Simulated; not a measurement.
**Run report: CH₅ClOSi, single-point calculation**

- system: CH₅ClOSi
- method: RKS PBE0-D4/def2-TZVPP

The geometry is the product side of a reaction. The reaction was set up to form O2–H4 and to break Si1–O2 and C3–H4 (atoms counted from 1 in the order of the input); sticks are drawn by distance alone. The geometry comes from this level: PBE0-D4/def2-TZVP.

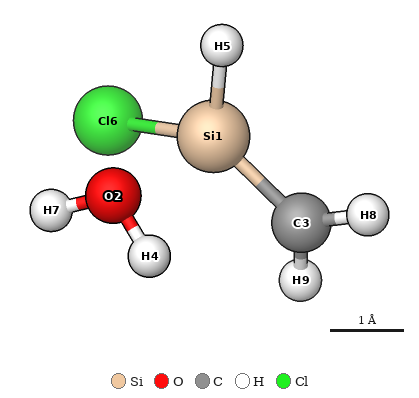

Figure 1. The structure (ball-and-stick view, seen at a tilt; atoms are numbered from 1 in the order of the input).

Input:
```yaml
crystal:
  periodic: [false, false, false]
  atoms:
    - {symbol: Si, position_ang: [-0.211500, 0.572568, 0.456953]}
    - {symbol: O, position_ang: [1.452478, -0.667546, 0.302923]}
    - {symbol: C, position_ang: [-0.998670, 0.392102, -1.039548]}
    - {symbol: H, position_ang: [1.212054, -0.980569, -0.587608]}
    - {symbol: H, position_ang: [0.602293, 1.737175, 0.847636]}
    - {symbol: Cl, position_ang: [-0.861801, -0.419604, 2.148341]}
    - {symbol: H, position_ang: [1.428663, -1.424859, 0.903781]}
    - {symbol: H, position_ang: [-0.860595, 1.143345, -1.809307]}
    - {symbol: H, position_ang: [-1.763023, -0.352612, -1.223271]}
basis:
  gaussian: {orbitals: def2-TZVPP}
hamiltonian: {xc: pbe0, dispersion: d4}
output: {orbitals: {seedname: orbitals}}
```

Command:
```bash
dft run in.yaml --threads 4 --pin off --events-out ev --progress --plain --max-ram 9574MiB
```

Log:
```
Functional definition: PBE0
  name "PBE0"
  cite "Adamo & Barone, J. Chem. Phys. 110, 6158 (1999) doi:10.1063/1.478522"
  cite "Perdew, Burke & Ernzerhof, Phys. Rev. Lett. 77, 3865 (1996) doi:10.1103/PhysRevLett.77.3865"
  parent pbe
  parameter a = 0.25
  parameter kappa = 0.804
  parameter beta = 0.06672455060314922
  exchange = (1 - a)*pbe_x(kappa = kappa, mu = beta*pi^2/3) + a*exact_x
  correlation = pbe_c(beta = beta)
1242 factors; their error is unknown
mean field evaluation 1: about -23546.1452 eV, gradient 7.1e1 eV
mean field evaluation 2: about -23529.3575 eV, gradient 9.6e1 eV
mean field evaluation 4: about -23556.7482 eV, gradient 9.0e0 eV
mean field evaluation 8: about -23556.9448 eV, gradient 2.9e-1 eV
mean field evaluation 16: about -23556.9449 eV, gradient 4.1e-5 eV
mean field -23556.94485607 eV, -865.7017559898 hartree, gradient 4.1e-5 eV, S^2 0.000000; 0 other end points of the search recorded, 0 dependent functions left out
reference -23556.94488568 eV, -865.7017570780 hartree; 25, 25 occupied and 191, 191 virtual orbitals, 1242 factors
Total energy: -23557.11146396 eV, -865.7078787170 hartree
```

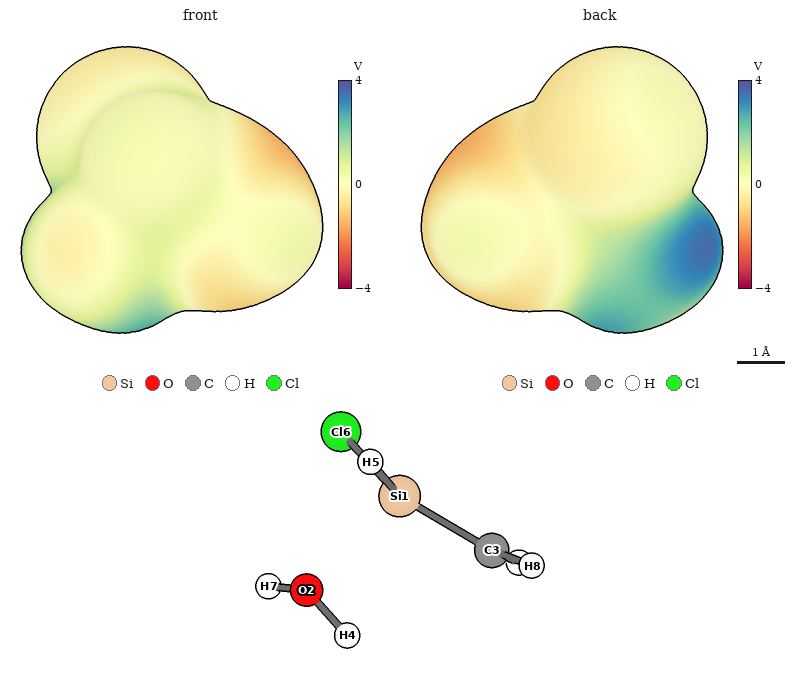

Figure 2. The molecular electrostatic potential painted on the density surface at 0.002 e/bohr³, seen face on and from behind; the colour scale runs from red (negative) to blue (positive). The bare structure is drawn below in the same view.

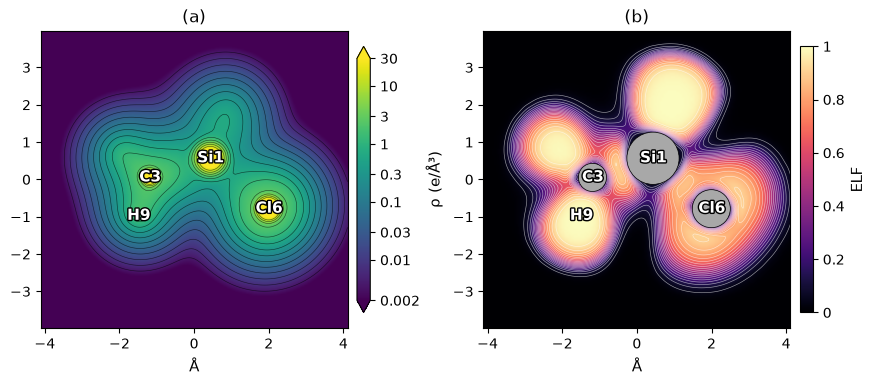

Figure 3. (a) total electron density; (b) electron localisation function on the plane of atoms C3, Si1 and Cl6. Grey discs, where drawn, cover atomic cores.

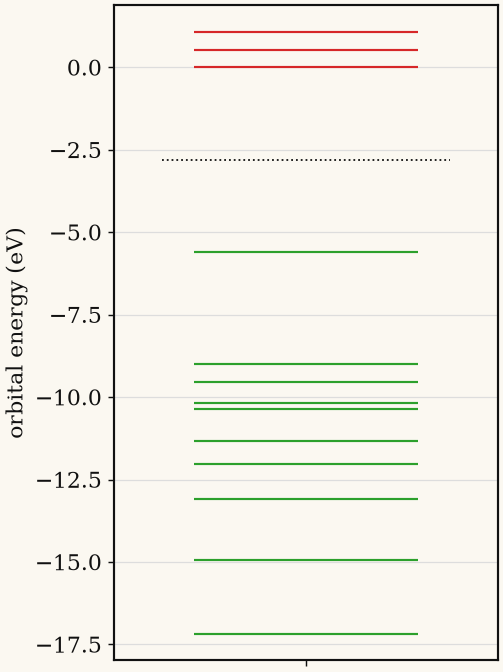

Figure 4. Orbital energies near the frontier; the dotted line parts filled from empty levels, and levels within 0.02 eV of each other stand side by side. Highest filled −5.60 eV, lowest empty 0.01 eV, 5.61 eV apart.

Results in brief:

| quantity | value |
| --- | --- |
| outcome | converged |
| total energy | −23557.1115 eV |
| mean-field energy | −23556.9449 eV |
| dispersion energy | −0.1666 eV |
| SCF solution under orbital rotations | stable |
| HOMO | −5.60 eV |
| LUMO | 0.01 eV |
| hardware | 4 threads of Arm Neoverse V2, 23 GiB of memory available, shared host |
| wall time | 2.1 s (CPU time 7.9 s) |
| peak memory | 0.47 GiB |
